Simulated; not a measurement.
## W: geometry relaxation (part 1 of 2)

System: W (R-3m, 1 atom in the cell).
Method: DFT PBE, scalar-relativistic, plane waves, PAW, no spin polarisation.

The structure derives from an entry of the Crystallography Open Database. It belongs to a series of runs on one base structure; here: film's bulk on the substrate's plane, third vector and atoms relaxed. Figures and captions count atoms from 1; the log counts them from 0 in places.

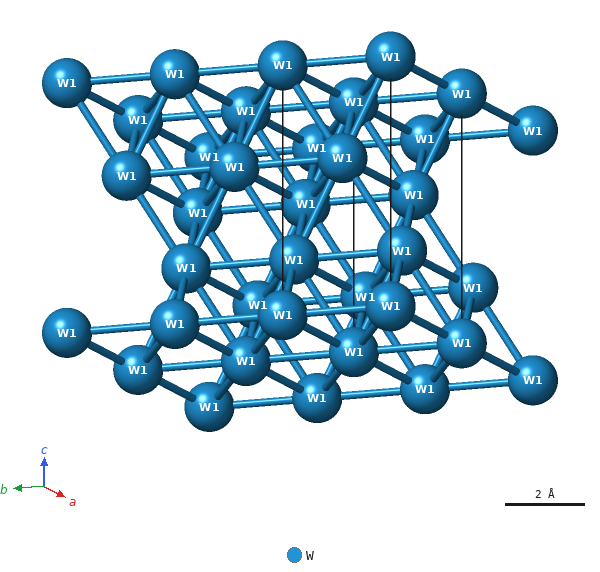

The starting structure (ball-and-stick view of the cell 3 times as large as that of the calculation, set on its symmetry axes, repeated 2 × 3 × 1, seen at an oblique angle; atoms are numbered from 1 in the order of the input). An atom can appear more than once, as a periodic image.

**The input**
```yaml
crystal:
  lattice:
    - [2.8072917794, 0.0, 0.0]
    - [-1.4036458897, 2.4311859968, 0.0]
    - [1.4036458897, 0.8103953323, 2.3779736265]
  atoms:
    - { symbol: W, position: [0.0, 0.0, 0.0] }
basis:
  ecutwfc: 420
kpoints:
  mp_grid: { grid: [12, 12, 14] }
hamiltonian:
  xc: pbe
scf:
  occupations: { method: gaussian, width: 0.1 }
output:
  forces: true
  stress: true
  eigenvalues: true
relax:
  adjacent_minimum: "off"
  f_tol: 0.01
  max_steps: 50
  cell: { fix: [a, b, gamma], stress_tol: 0.1 }
```

Run as:
```bash
dft run input.yaml --threads 1 --pin off --max-ram 2560MiB --backend cpu --events-out ev --progress --plain --runs-dir out
```

**Output**
```
Warning: crystal.symmetry: narrowed to the stabiliser of the k-point mesh — unitary ops 12 → 4; excluded 8 operations that carry a point of the 12×12×14 mesh (shift [0, 0, 0]) off the mesh (the run samples exactly the mesh kpoints.mp_grid names, as under crystal.symmetry.detect: false, and its converged state has the mesh's symmetry, not the crystal's; ε∞, the Born charges and the force constants of a linear response (`dielectric:` by the response, `phonons.method: dfpt`) are averaged over those of the crystal's operations that the state keeps within a tolerance, where `mesh_tensors`, `unaveraged_element` or `gamma_mean_max_change_ev_ang2` stands beside them; a row that `dielectric.field_direction` solves alone is averaged likewise, with nothing beside; a Γ-centred mesh of equal divisions is mapped onto itself by every operation and keeps the whole group, as does a half-shifted one under kpoints.further_shifts: images)
Engine: dft, aarch64-unknown-linux-gnu
Pseudopotentials: kind: paw
Pseudopotential: W, paw, valence charge 14, recommended cutoff 420 eV (normal), W.paw
Functional definition: PBE
  parameter kappa = 0.804
  parameter beta = 0.06672455060314922
  exchange = pbe_x(kappa = kappa, mu = beta*pi^2/3)
  correlation = pbe_c(beta = beta)
Crystal: 1 atoms, lattice volume = 16.230 Å³
Basis set: ecut = 420 eV, 331 PW (Γ), exchange–correlation on 40×40×40 points (8 copies of the dense FFT grid, shifted against one another)
Bands: 11, of which v1, the nominal top of the filled ones, is band 7 counted from 1 (6 counted from 0)
Symmetry: 4 space group operations
k-points: 554 of 2016
Non-local potential: W, projectors of the file, l = 0: 3, l = 1: 2, l = 2: 2, l = 3: 1
PAW form: soft (Blöchl's): semilocal exchange-correlation on the pseudo side does not see the compensation charge
PAW one-centre angular grid: W, 590 points (default); XC on 64 Gauss nodes
Initial density: superposition of atomic densities (neutral atoms: chi_scale 0, normalization atom), corrected by the library's trained network
Initial wavefunctions: pseudopotential atomic-orbital guess
Functional: x = pbe(κ = 0.804, μ = 0.2195149727645171), c = pbe(β = 0.06672455060314922)
SCF iter   1: F=—  HF=-10384.353505 eV  |F-HF|=—  |Δ(HF+E_count)|=         —  Δρ=3.99e-3  dr2=1.54e-3  ethr=1.77e-3  ⟨swp⟩=5.0  Hψ=32494  notcnv=0
preconditioner: auto → none  [metal: Δε(μ)=0.013 eV  Ē_g=8.617 eV  σ=0.100 eV  W_gap=0.07  n_scr=2 (ndim 8)  ℏωp=22.6 eV  f_vac=0.000  D(μ)=0.93/eV (n_scr^D=14)  sad-step TF]
SCF iter   2: F=—  HF=-10384.352968 eV  |F-HF|=—  |Δ(HF+E_count)|=   5.38e-4  Δρ=2.34e-3  dr2=5.60e-4  ethr=1.10e-5  ⟨swp⟩=1.7  Hψ=11332  notcnv=0
SCF iter   3: F=—  HF=-10384.352847 eV  |F-HF|=—  |Δ(HF+E_count)|=   1.20e-4  Δρ=2.96e-4  dr2=8.38e-6  ethr=4.00e-6  ⟨swp⟩=2.4  Hψ=8983  notcnv=0
SCF iter   4: F=—  HF=-10384.352843 eV  |F-HF|=—  |Δ(HF+E_count)|=   4.47e-6  Δρ=5.09e-5  dr2=3.26e-7  ethr=5.99e-8  ⟨swp⟩=2.1  Hψ=9634  notcnv=0
iter 5 did not close the SCF: its close was put off for the readings that it lacked (scf_convergence_deferred on its scf_iter line)
SCF iter   5: F=-10384.352843 eV  HF=-10384.352843 eV  |F-HF|=6.46e-9  |Δ(HF+E_count)|=   3.08e-8  Δρ=1.03e-5  dr2=1.32e-8  ethr=2.33e-9  ⟨swp⟩=2.4  Hψ=8118  notcnv=0
SCF iter   6: F=-10384.352843 eV  HF=-10384.352843 eV  |F-HF|=3.64e-10  |Δ(HF+E_count)|=   2.21e-9  Δρ=2.33e-6  dr2=5.56e-10  ethr=9.41e-11  ⟨swp⟩=2.1  Hψ=20171  notcnv=0
SCF 1 converged in 6 iterations: F = -10384.352843 eV  dr2 = 5.56e-10
  greatest PAW one-centre occupation: 1.000 electrons in one spin orbital (limit 2), on the W atom at site 0 (counted from 0), in its partial waves of l = 0
relax step   1: F+E_penalty+E_count = -10384.35284293 eV  Δ(F+E_penalty+E_count) = +0.000e0 eV  max|allowed force component| = 0.000e0 eV/Å  Δτ_max = 0.0000 Å  P = +3.846 GPa  Ω = 16.230 Å³  fix = [a, b, gamma]  reactions: a +2.450, b +1.652 GPa; gamma -0.461 GPa/rad  (6 SCF iters, dr2 threshold 1.00e-7 eV, accepted)
Crystal: 1 atoms, lattice volume = 16.983 Å³
Basis set: ecut = 420 eV, 333 PW (Γ), exchange–correlation on 40×40×40 points (8 copies of the dense FFT grid, shifted against one another)
Initial density: handed on by an earlier stage of this run
Initial wavefunctions: those handed on with the density
iter 1 solved again at ethr=8.43e-5 eV; its pass at ethr=3.10e-3 eV (dr2=1.18e-2 eV) is discarded
SCF iter   1: F=—  HF=-10384.349778 eV  |F-HF|=—  |Δ(HF+E_count)|=         —  Δρ=9.37e-3  dr2=1.21e-2  ethr=8.43e-5  ⟨swp⟩=1.0  Hψ=43349  notcnv=0
preconditioner: auto → none  [metal: Δε(μ)=0.001 eV  Ē_g=8.238 eV  σ=0.100 eV  W_gap=0.01  n_scr=2 (ndim 8)  ℏωp=22.1 eV  f_vac=0.000  D(μ)=0.77/eV (n_scr^D=8)]
SCF iter   2: F=—  HF=-10384.345679 eV  |F-HF|=—  |Δ(HF+E_count)|=   4.10e-3  Δρ=3.14e-3  dr2=7.35e-4  ethr=8.43e-5  ⟨swp⟩=1.4  Hψ=6716  notcnv=0
SCF iter   3: F=—  HF=-10384.345571 eV  |F-HF|=—  |Δ(HF+E_count)|=   1.08e-4  Δρ=8.59e-4  dr2=3.76e-5  ethr=5.25e-6  ⟨swp⟩=1.9  Hψ=7613  notcnv=0
SCF iter   4: F=—  HF=-10384.345573 eV  |F-HF|=—  |Δ(HF+E_count)|=   1.83e-6  Δρ=5.26e-5  dr2=3.67e-7  ethr=2.68e-7  ⟨swp⟩=1.0  Hψ=6094  notcnv=0
SCF iter   5: F=-10384.345573 eV  HF=-10384.345573 eV  |F-HF|=1.29e-10  |Δ(HF+E_count)|=   1.25e-7  Δρ=1.40e-5  dr2=9.15e-9  ethr=7.14e-10  ⟨swp⟩=6.0  Hψ=29656  notcnv=0
SCF 2 converged in 5 iterations: F = -10384.345573 eV  dr2 = 9.15e-9
relax step   2: F+E_penalty+E_count = -10384.34557312 eV  Δ(F+E_penalty+E_count) = +7.270e-3 eV  max|allowed force component| = 0.000e0 eV/Å  Δτ_max = 0.0000 Å  P = -7.689 GPa  Ω = 16.983 Å³  energy of the carried Pulay correction = -3.050e-4 eV  fix = [a, b, gamma]  (5 SCF iters, dr2 threshold 1.00e-7 eV, rejected (line search))
Crystal: 1 atoms, lattice volume = 16.553 Å³
iter 1 solved again at ethr=2.47e-5 eV; its pass at ethr=3.10e-3 eV (dr2=3.46e-3 eV) is discarded
SCF iter   1: F=—  HF=-10384.361008 eV  |F-HF|=—  |Δ(HF+E_count)|=         —  Δρ=5.16e-3  dr2=3.51e-3  ethr=2.47e-5  ⟨swp⟩=1.0  Hψ=44920  notcnv=0
preconditioner: auto → none  [metal: Δε(μ)=0.004 eV  Ē_g=8.455 eV  σ=0.100 eV  W_gap=0.02  n_scr=2 (ndim 8)  ℏωp=22.4 eV  f_vac=0.000  D(μ)=0.81/eV (n_scr^D=8)]
SCF iter   2: F=—  HF=-10384.359828 eV  |F-HF|=—  |Δ(HF+E_count)|=   1.18e-3  Δρ=1.68e-3  dr2=2.03e-4  ethr=2.47e-5  ⟨swp⟩=1.6  Hψ=7155  notcnv=0
SCF iter   3: F=—  HF=-10384.359798 eV  |F-HF|=—  |Δ(HF+E_count)|=   3.01e-5  Δρ=4.59e-4  dr2=1.01e-5  ethr=1.45e-6  ⟨swp⟩=1.4  Hψ=6729  notcnv=0
SCF iter   4: F=—  HF=-10384.359795 eV  |F-HF|=—  |Δ(HF+E_count)|=   2.85e-6  Δρ=1.48e-5  dr2=1.79e-8  ethr=7.22e-8  ⟨swp⟩=1.1  Hψ=6187  notcnv=0
SCF iter   5: F=—  HF=-10384.359796 eV  |F-HF|=—  |Δ(HF+E_count)|=   7.01e-7  Δρ=3.79e-6  dr2=1.17e-9  ethr=1.28e-10  ⟨swp⟩=2.0  Hψ=9852  notcnv=0
SCF iter   6: F=—  HF=-10384.359796 eV  |F-HF|=—  |Δ(HF+E_count)|=  5.64e-11  Δρ=9.66e-7  dr2=6.17e-11  ethr=8.33e-12  ⟨swp⟩=3.0  Hψ=9857  notcnv=0
SCF iter   7: F=-10384.359796 eV  HF=-10384.359796 eV  |F-HF|=3.64e-12  |Δ(HF+E_count)|=  9.09e-12  Δρ=8.40e-8  dr2=4.02e-13  ethr=1.00e-12  ⟨swp⟩=4.0  Hψ=17842  notcnv=0
SCF 3 converged in 7 iterations: F = -10384.359796 eV  dr2 = 4.02e-13
relax step   3: F+E_penalty+E_count = -10384.35979566 eV  Δ(F+E_penalty+E_count) = -6.953e-3 eV  max|allowed force component| = 0.000e0 eV/Å  Δτ_max = 0.0000 Å  P = -1.592 GPa  Ω = 16.553 Å³  energy of the carried Pulay correction = -1.326e-4 eV  fix = [a, b, gamma]  reactions: a -2.697, b -1.664 GPa; gamma +0.597 GPa/rad  (7 SCF iters, accepted)
Crystal: 1 atoms, lattice volume = 16.538 Å³
iter 1 solved again at ethr=7.80e-8 eV; its pass at ethr=3.10e-3 eV (dr2=1.09e-5 eV) is discarded
SCF iter   1: F=—  HF=-10384.359891 eV  |F-HF|=—  |Δ(HF+E_count)|=         —  Δρ=4.05e-4  dr2=1.44e-5  ethr=7.80e-8  ⟨swp⟩=2.0  Hψ=39575  notcnv=0
preconditioner: auto → none  [metal: Δε(μ)=0.001 eV  Ē_g=8.465 eV  σ=0.100 eV  W_gap=0.01  n_scr=2 (ndim 8)  ℏωp=22.4 eV  f_vac=0.000  D(μ)=0.82/eV (n_scr^D=8)]
SCF iter   2: F=—  HF=-10384.359887 eV  |F-HF|=—  |Δ(HF+E_count)|=   4.07e-6  Δρ=1.69e-4  dr2=1.61e-6  ethr=7.80e-8  ⟨swp⟩=2.0  Hψ=7761  notcnv=0
SCF iter   3: F=-10384.359887 eV  HF=-10384.359887 eV  |F-HF|=3.75e-9  |Δ(HF+E_count)|=   1.20e-7  Δρ=3.68e-5  dr2=6.77e-8  ethr=7.14e-10  ⟨swp⟩=3.4  Hψ=21401  notcnv=0
SCF 4 converged in 3 iterations: F = -10384.359887 eV  dr2 = 6.77e-8
relax step   4: F+E_penalty+E_count = -10384.35988690 eV  Δ(F+E_penalty+E_count) = -9.125e-5 eV  max|allowed force component| = 0.000e0 eV/Å  Δτ_max = 0.0000 Å  P = -1.360 GPa  Ω = 16.538 Å³  energy of the carried Pulay correction = -1.263e-4 eV  fix = [a, b, gamma]  reactions: a -2.495, b -1.523 GPa; gamma +0.561 GPa/rad  (3 SCF iters, dr2 threshold 1.00e-7 eV, accepted)
Crystal: 1 atoms, lattice volume = 16.231 Å³
Basis set: ecut = 420 eV, 325 PW (Γ), exchange–correlation on 40×40×40 points (8 copies of the dense FFT grid, shifted against one another)
iter 1 solved again at ethr=5.86e-5 eV; its pass at ethr=3.10e-3 eV (dr2=8.21e-3 eV) is discarded
SCF iter   1: F=—  HF=-10384.369675 eV  |F-HF|=—  |Δ(HF+E_count)|=         —  Δρ=1.02e-2  dr2=8.37e-3  ethr=5.86e-5  ⟨swp⟩=1.0  Hψ=43456  notcnv=0
preconditioner: auto → none  [metal: Δε(μ)=0.006 eV  Ē_g=8.633 eV  σ=0.100 eV  W_gap=0.04  n_scr=2 (ndim 8)  ℏωp=22.6 eV  f_vac=0.000  D(μ)=0.86/eV (n_scr^D=12)]
SCF iter   2: F=—  HF=-10384.367846 eV  |F-HF|=—  |Δ(HF+E_count)|=   1.83e-3  Δρ=4.36e-3  dr2=1.03e-3  ethr=5.86e-5  ⟨swp⟩=1.0  Hψ=6094  notcnv=0
SCF iter   3: F=—  HF=-10384.367802 eV  |F-HF|=—  |Δ(HF+E_count)|=   4.39e-5  Δρ=8.55e-4  dr2=3.61e-5  ethr=7.38e-6  ⟨swp⟩=1.0  Hψ=6094  notcnv=0
SCF iter   4: F=—  HF=-10384.367806 eV  |F-HF|=—  |Δ(HF+E_count)|=   3.89e-6  Δρ=3.33e-5  dr2=7.86e-8  ethr=7.14e-10  ⟨swp⟩=5.8  Hψ=33556  notcnv=0
SCF iter   5: F=-10384.367806 eV  HF=-10384.367806 eV  |F-HF|=4.58e-10  |Δ(HF+E_count)|=  8.80e-10  Δρ=7.26e-6  dr2=2.54e-9  ethr=5.61e-10  ⟨swp⟩=2.1  Hψ=21346  notcnv=0
SCF 5 converged in 5 iterations: F = -10384.367806 eV  dr2 = 2.54e-9
relax step   5: F+E_penalty+E_count = -10384.36780604 eV  Δ(F+E_penalty+E_count) = -7.919e-3 eV  max|allowed force component| = 0.000e0 eV/Å  Δτ_max = 0.0000 Å  P = +3.860 GPa  Ω = 16.231 Å³  energy of the carried Pulay correction = -3.634e-7 eV  fix = [a, b, gamma]  reactions: a +2.673, b +3.935 GPa; gamma +0.729 GPa/rad  (5 SCF iters, dr2 threshold 1.00e-7 eV, accepted)
Crystal: 1 atoms, lattice volume = 15.910 Å³
Basis set: ecut = 420 eV, 307 PW (Γ), exchange–correlation on 40×40×40 points (8 copies of the dense FFT grid, shifted against one another)
iter 1 solved again at ethr=8.23e-5 eV; its pass at ethr=3.10e-3 eV (dr2=1.15e-2 eV) is discarded
SCF iter   1: F=—  HF=-10384.404970 eV  |F-HF|=—  |Δ(HF+E_count)|=         —  Δρ=1.26e-2  dr2=1.16e-2  ethr=8.23e-5  ⟨swp⟩=1.0  Hψ=43761  notcnv=0
preconditioner: auto → none  [metal: Δε(μ)=0.004 eV  Ē_g=8.853 eV  σ=0.100 eV  W_gap=0.02  n_scr=2 (ndim 8)  ℏωp=22.8 eV  f_vac=0.000  D(μ)=1.13/eV (n_scr^D=14)]
SCF iter   2: F=—  HF=-10384.403050 eV  |F-HF|=—  |Δ(HF+E_count)|=   1.92e-3  Δρ=5.74e-3  dr2=1.69e-3  ethr=8.23e-5  ⟨swp⟩=1.0  Hψ=6094  notcnv=0
SCF iter   3: F=—  HF=-10384.403086 eV  |F-HF|=—  |Δ(HF+E_count)|=   3.63e-5  Δρ=1.06e-3  dr2=5.62e-5  ethr=1.21e-5  ⟨swp⟩=1.0  Hψ=6094  notcnv=0
SCF iter   4: F=—  HF=-10384.403094 eV  |F-HF|=—  |Δ(HF+E_count)|=   7.85e-6  Δρ=5.20e-5  dr2=1.79e-7  ethr=4.02e-7  ⟨swp⟩=1.0  Hψ=6175  notcnv=0
SCF iter   5: F=-10384.403094 eV  HF=-10384.403094 eV  |F-HF|=3.76e-9  |Δ(HF+E_count)|=   1.91e-7  Δρ=1.74e-5  dr2=1.17e-8  ethr=7.14e-10  ⟨swp⟩=6.1  Hψ=29867  notcnv=0
SCF 6 converged in 5 iterations: F = -10384.403094 eV  dr2 = 1.17e-8
relax step   6: F+E_penalty+E_count = -10384.40309431 eV  Δ(F+E_penalty+E_count) = -3.529e-2 eV  max|allowed force component| = 0.000e0 eV/Å  Δτ_max = 0.0000 Å  P = +10.268 GPa  Ω = 15.910 Å³  energy of the carried Pulay correction = +1.344e-4 eV  fix = [a, b, gamma]  reactions: a +6.173, b +17.866 GPa; gamma +6.751 GPa/rad  (5 SCF iters, dr2 threshold 1.00e-7 eV, accepted)
Crystal: 1 atoms, lattice volume = 15.579 Å³
Basis set: ecut = 420 eV, 305 PW (Γ), exchange–correlation on 40×40×40 points (8 copies of the dense FFT grid, shifted against one another)
iter 1 solved again at ethr=4.59e-5 eV; its pass at ethr=3.10e-3 eV (dr2=6.43e-3 eV) is discarded
SCF iter   1: F=—  HF=-10384.442317 eV  |F-HF|=—  |Δ(HF+E_count)|=         —  Δρ=9.72e-3  dr2=6.40e-3  ethr=4.59e-5  ⟨swp⟩=1.0  Hψ=44076  notcnv=0
preconditioner: auto → none  [metal: Δε(μ)=0.013 eV  Ē_g=9.101 eV  σ=0.100 eV  W_gap=0.07  n_scr=2 (ndim 8)  ℏωp=23.0 eV  f_vac=0.000  D(μ)=0.69/eV (n_scr^D=4)]
SCF iter   2: F=—  HF=-10384.441914 eV  |F-HF|=—  |Δ(HF+E_count)|=   4.03e-4  Δρ=4.63e-3  dr2=1.14e-3  ethr=4.57e-5  ⟨swp⟩=1.0  Hψ=6094  notcnv=0
SCF iter   3: F=—  HF=-10384.442033 eV  |F-HF|=—  |Δ(HF+E_count)|=   1.19e-4  Δρ=6.05e-4  dr2=2.01e-5  ethr=8.11e-6  ⟨swp⟩=1.0  Hψ=6094  notcnv=0
SCF iter   4: F=—  HF=-10384.442041 eV  |F-HF|=—  |Δ(HF+E_count)|=   7.88e-6  Δρ=5.65e-5  dr2=1.35e-7  ethr=1.44e-7  ⟨swp⟩=2.5  Hψ=9320  notcnv=0
SCF iter   5: F=-10384.442041 eV  HF=-10384.442041 eV  |F-HF|=3.23e-9  |Δ(HF+E_count)|=   5.41e-8  Δρ=5.99e-6  dr2=4.64e-9  ethr=7.14e-10  ⟨swp⟩=5.3  Hψ=27162  notcnv=0
SCF 7 converged in 5 iterations: F = -10384.442041 eV  dr2 = 4.64e-9
relax step   7: F+E_penalty+E_count = -10384.44204140 eV  Δ(F+E_penalty+E_count) = -3.895e-2 eV  max|allowed force component| = 0.000e0 eV/Å  Δτ_max = 0.0000 Å  P = +17.450 GPa  Ω = 15.579 Å³  energy of the carried Pulay correction = +2.755e-4 eV  fix = [a, b, gamma]  reactions: a +6.196, b +34.288 GPa; gamma +16.219 GPa/rad  (5 SCF iters, dr2 threshold 1.00e-7 eV, accepted)
Crystal: 1 atoms, lattice volume = 15.970 Å³
Basis set: ecut = 420 eV, 319 PW (Γ), exchange–correlation on 40×40×40 points (8 copies of the dense FFT grid, shifted against one another)
iter 1 solved again at ethr=2.60e-5 eV; its pass at ethr=3.10e-3 eV (dr2=3.64e-3 eV) is discarded
SCF iter   1: F=—  HF=-10384.478143 eV  |F-HF|=—  |Δ(HF+E_count)|=         —  Δρ=6.76e-3  dr2=3.62e-3  ethr=2.60e-5  ⟨swp⟩=1.0  Hψ=43802  notcnv=0
preconditioner: auto → none  [metal: Δε(μ)=0.005 eV  Ē_g=8.881 eV  σ=0.100 eV  W_gap=0.03  n_scr=2 (ndim 8)  ℏωp=22.8 eV  f_vac=0.000  D(μ)=0.61/eV (n_scr^D=2)]
SCF iter   2: F=—  HF=-10384.477706 eV  |F-HF|=—  |Δ(HF+E_count)|=   4.37e-4  Δρ=3.11e-3  dr2=6.07e-4  ethr=2.59e-5  ⟨swp⟩=1.0  Hψ=6094  notcnv=0
SCF iter   3: F=—  HF=-10384.477726 eV  |F-HF|=—  |Δ(HF+E_count)|=   1.96e-5  Δρ=4.13e-4  dr2=9.71e-6  ethr=4.34e-6  ⟨swp⟩=1.0  Hψ=6094  notcnv=0
SCF iter   4: F=—  HF=-10384.477732 eV  |F-HF|=—  |Δ(HF+E_count)|=   6.24e-6  Δρ=4.40e-5  dr2=1.18e-7  ethr=6.93e-8  ⟨swp⟩=2.6  Hψ=9364  notcnv=0
SCF iter   5: F=-10384.477732 eV  HF=-10384.477732 eV  |F-HF|=2.51e-9  |Δ(HF+E_count)|=   1.59e-8  Δρ=1.12e-5  dr2=4.50e-9  ethr=7.14e-10  ⟨swp⟩=5.1  Hψ=26870  notcnv=0
SCF 8 converged in 5 iterations: F = -10384.477732 eV  dr2 = 4.50e-9
relax step   8: F+E_penalty+E_count = -10384.47773212 eV  Δ(F+E_penalty+E_count) = -3.569e-2 eV  max|allowed force component| = 0.000e0 eV/Å  Δτ_max = 0.0000 Å  P = +8.939 GPa  Ω = 15.970 Å³  energy of the carried Pulay correction = +1.089e-4 eV  fix = [a, b, gamma]  reactions: a -1.835, b +28.888 GPa; gamma +17.738 GPa/rad  (5 SCF iters, dr2 threshold 1.00e-7 eV, accepted)
Crystal: 1 atoms, lattice volume = 15.942 Å³
Basis set: ecut = 420 eV, 323 PW (Γ), exchange–correlation on 40×40×40 points (8 copies of the dense FFT grid, shifted against one another)
iter 1 solved again at ethr=8.01e-6 eV; its pass at ethr=3.10e-3 eV (dr2=1.12e-3 eV) is discarded
```

Cost: the PBE cell relaxation behind this took 89 s (wall time) on one thread of Arm Neoverse V1, with a peak memory of 0.39 GiB. The host was shared, and the program was a development build.
